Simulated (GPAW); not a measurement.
# Cost against accuracy in the optics of NaCl, part 2 of 2

Settings are changed, step by step, from a base run on NaCl. The cell comes from an older database entry, whose edges can differ from later determinations, mostly by under a per cent.

GPAW 26.7.0; DFT, PBE, plane-wave PAW (GPAW data sets), scalar-relativistic, RPA, optical limit.

So far. Step 6 (Scissors of 1.2 eV): ε∞ goes from 2.33 to 2.20 and the main peak goes from 8.84 to 10.0 eV, at about the same cost with the bands' step included (this step alone took 9.9 s, against 10 s).

The database entry behind the starting cell differs from later determinations by our own check (an axis about 0.4 % short against later determinations), so it need not match the best structure at ambient conditions.

### Step 7. Scissors of 1.6 eV (continued)

The Im ε has structure finer than the step of the table below, so its rows give means over 1 eV, whole bins alone (the curve runs from 0 to 14.0 eV). Peaks (eV: height): base run 8.8: 2.95, 11.5: 2.39; scissors of 1.6 eV 10.4: 2.95, 13.1: 2.41.

The runs together. The Im ε by photon energy; means over each step:

```csv
photon energy (eV),base run,scissors of 1.6 eV
1,0.00449,0.00265
2,0.00996,0.00564
3,0.0182,0.00947
4,0.0357,0.0151
5,0.180,0.0252
6,0.682,0.0544
7,1.24,0.373
8,2.33,0.895
9,2.41,1.67
10,1.72,2.59
11,2.09,2.01
12,2.07,1.80
13,1.49,2.23
```

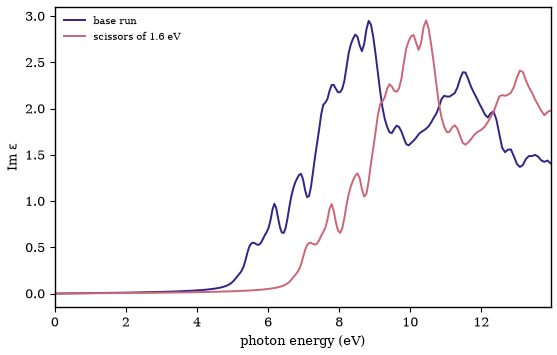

Im ε, plotted against photon energy.

ε∞ goes from 2.33 to 2.16 and the main peak goes from 8.84 to 10.4 eV, at about the same cost with the bands' step included (this step alone took 10 s, against 10 s).

### Step 8. Scissors of 2 eV

df.py reads:

```python
from gpaw.response.df import DielectricFunction

df = DielectricFunction('full.gpw', frequencies={'type': 'nonlinear', 'domega0': 0.03, 'omega2': 8},
                        ecut=50,
                        eta=0.15,
                        nbands=41,
                        eshift=2.0,
                        txt='df.txt')
for direction in ['x']:
    df.get_dielectric_function(xc='RPA', direction=direction, filename=f'df_{direction}.csv')
```

The run is started by

```console
$ OMP_NUM_THREADS=1 python df.py
```

Numbers of over 12 decimals in the logs are rounded to 6 here.

Log:

```text
Using integrator: PointIntegrator
NonLinearFrequencyDescriptor(from 0.000 to 69.002 eV, 504 points)
Nonperiodic BCs:  [False False False]
Using integrator: PointIntegrator
NonLinearFrequencyDescriptor(from 0.000 to 69.002 eV, 504 points)
Nonperiodic BCs:  [False False False]

Calculating chi0 body with:
    Ground state adapter containing:
    Number of spins: 1
    Number of kpoints: 1331
    Number of irreducible kpoints: 56
    Number of completely occupied states: 7
    Number of partially occupied states: 7

    Linear response parametrization:
    q_c: [0.0, 0.0, 0.0]
[...]
Calculating chi0 optical extensions with:
    Ground state adapter containing:
    Number of spins: 1
    Number of kpoints: 1331
    Number of irreducible kpoints: 56
    Number of completely occupied states: 7
    Number of partially occupied states: 7

    Linear response parametrization:
    Number of frequency points: 504
    Planewave cutoff: 50.0
    Number of bands: 41
    Number of planewaves: 27
    Broadening (eta): 0.15
Integrating chi0 head and wings.

Symmetries of q_c:
    Direct symmetries (Uq -> q): 48
    Indirect symmetries (TUq -> q): 0
In total 48 allowed symmetries.

56 groups of equivalent kpoints. 95.792637% reduction.

Integral kind: spectral function wings
```

Run time: 10 s. Hardware: 1 thread of Arm Neoverse V1, shared host; peak memory 0.21 GiB.

Numbers from this step:

| Quantity | Value |
| --- | --- |
| electronic dielectric constant ε∞, mean over x, y and z (by symmetry where fewer were run) | 2.126 |
| main peak of Im epsilon, first axis | 10.85 eV |

The runs together. Table of Im ε by photon energy; read off at these points:

| photon energy (eV) | base run | scissors of 2 eV |
| --- | --- | --- |
| 0.00 | 0 | 0 |
| 0.50 | 0.00217 | 0.00116 |
| 1.00 | 0.00445 | 0.00235 |
| 1.50 | 0.00696 | 0.00360 |
| 2.00 | 0.00985 | 0.00497 |
| 2.50 | 0.0134 | 0.00649 |
| 3.00 | 0.0179 | 0.00823 |
| 3.50 | 0.0243 | 0.0103 |
| 4.00 | 0.0342 | 0.0128 |
| 4.50 | 0.0533 | 0.0160 |
| 5.00 | 0.126 | 0.0203 |
| 5.50 | 0.525 | 0.0265 |
| 6.00 | 0.698 | 0.0362 |
| 6.18 | 0.967 | 0.0414 |
| 6.50 | 0.720 | 0.0552 |
| 6.93 | 1.29 | 0.106 |
| 7.00 | 1.20 | 0.127 |
| 7.50 | 1.94 | 0.524 |
| 8.00 | 2.18 | 0.707 |
| 8.50 | 2.78 | 0.730 |
| 8.83 | 2.95 | 1.26 |
| 9.00 | 2.66 | 1.20 |
| 9.50 | 1.75 | 1.94 |
| 10.00 | 1.62 | 2.18 |
| 10.50 | 1.80 | 2.78 |
| 10.88 | 2.10 | 2.94 |
| 11.00 | 2.13 | 2.67 |
| 11.50 | 2.39 | 1.75 |
| 12.00 | 2.01 | 1.63 |
| 12.50 | 1.74 | 1.81 |
| 13.00 | 1.40 | 2.15 |
| 13.50 | 1.50 | 2.41 |

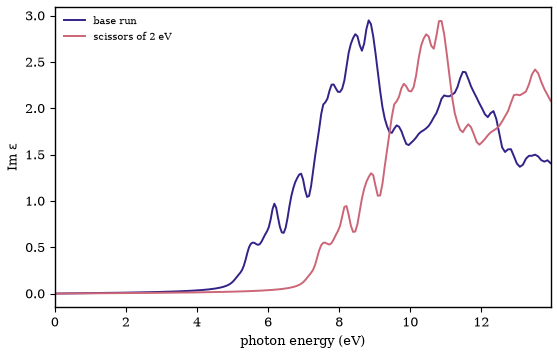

Im ε, plotted against photon energy.

ε∞ goes from 2.33 to 2.13 and the main peak goes from 8.84 to 10.8 eV, at about the same cost with the bands' step included (this step alone took 10 s, against 10 s).

The most distinct maxima of the Im ε (base run) lie at 8.83 and 11.48 eV, the highest at 8.83 eV. 

### Step 9. Runs side by side

Times include the step that made the bands; memory is that of the last step alone.

Times are for 1 thread of Arm Neoverse V1, shared host. The runs compared:

```csv
no.,run,"electronic dielectric constant ε∞, mean over x, y and z (by symmetry where fewer were run)","main peak of Im epsilon, first axis (eV)",time,memory (GiB)
1,"dielectric function, RPA",2.327,8.844,98 s,0.21
2,scissors of 0.4 eV,2.281,9.243,98 s,0.21
3,scissors of 0.8 eV,2.238,9.643,98 s,0.21
4,scissors of 1.2 eV,2.198,10.04,98 s,0.21
5,scissors of 1.6 eV,2.161,10.44,98 s,0.21
6,scissors of 2 eV,2.126,10.85,98 s,0.21
```

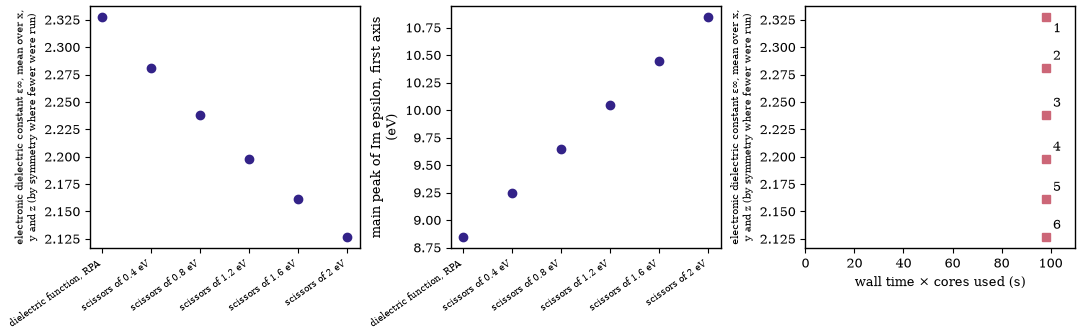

The series as plots; the last panel sets the first result against cost, with the runs numbered as in the table.

### Step 10. What came out

| Item | Value |
| --- | --- |
| electronic dielectric constant ε∞, mean over x, y and z (by symmetry where fewer were run) (RPA) | 2.33 |
| main peak of Im epsilon, first axis | 8.84 eV |

**Reading.** ε∞ moves most in “scissors of 2 eV” (-9 %), “scissors of 1.6 eV” (-7 %) and “scissors of 1.2 eV” (-6 %). On the mesh the gap is 5.16 eV and the least direct gap 5.16 eV. Across the runs of step 9 the electronic dielectric constant ε∞, mean over x, y and z (by symmetry where fewer were run) runs from 2.13 (scissors of 2 eV) to 2.33 (dielectric function, RPA). Excitons and phonon-assisted transitions are missing; PBE gaps are as a rule too small, which pulls the onset down and ε∞ up. The sum runs over mesh points, so small or evenly spaced maxima can still be ripples of the mesh.

[Machine, clock and banner lines and Python warnings are left out of the logs.]

[Logs are printed without paths, hosts, clocks, repeated set-up lines and the standing remarks that a program may print on its own settings, such as how far it seeks lower states.]

[Hosts, paths, dates, database ids (printed as entryN), source tags and the programs' standing remarks are cut or masked in the printed files.]
